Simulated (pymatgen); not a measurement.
# LiCrPO₄F in two crystal structures

LiCrPO₄F is shown here in two structures: triclinic P1̄ with a = 5.203 Å, b = 5.355 Å, c = 7.284 Å, α = 107.0°, β = 108.4° and γ = 98.1°, and monoclinic Cc with a = 13.073 Å, b = 6.338 Å, c = 9.561 Å and β = 118.9°; both cells were computed by DFT. Both X-ray powder patterns were calculated from the crystal structure from 0° to 13° for Mo Kα₁ radiation (0.7093 Å) (kinematic theory, neutral, spherical atoms, B factors of 0.9 to 1.3 Å²). Lines under 1 % of the strongest are left out.

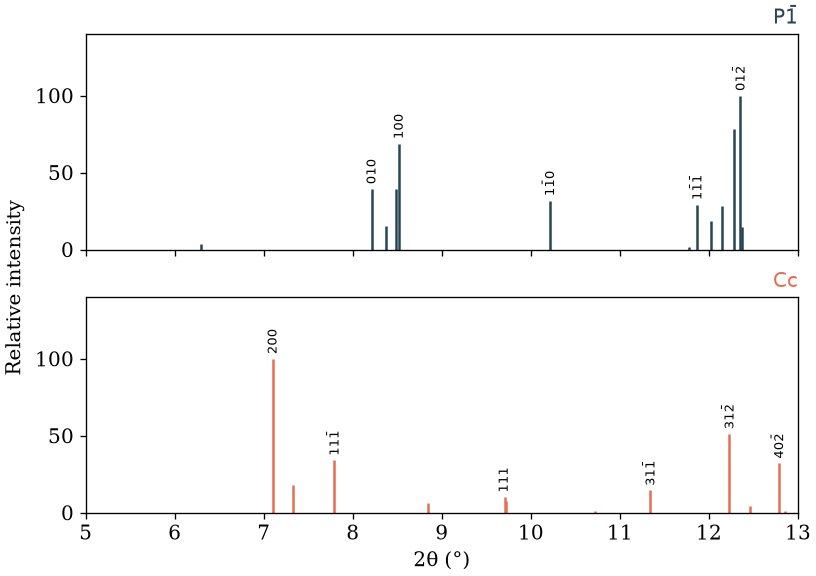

A line at 7.11° (100 %) points to Cc: P1̄ has none within 0.6° of it. The P1̄ form takes 11.1 Å³ an atom, the Cc form 10.8 Å³. The simulation doesn't tell which of the two is stable.

Wall times of the underlying runs (pymatgen, X-ray powder pattern, LiCrPO4F): 2 runs, 1.2 s each, on 1 thread of Arm Neoverse V2, shared host.
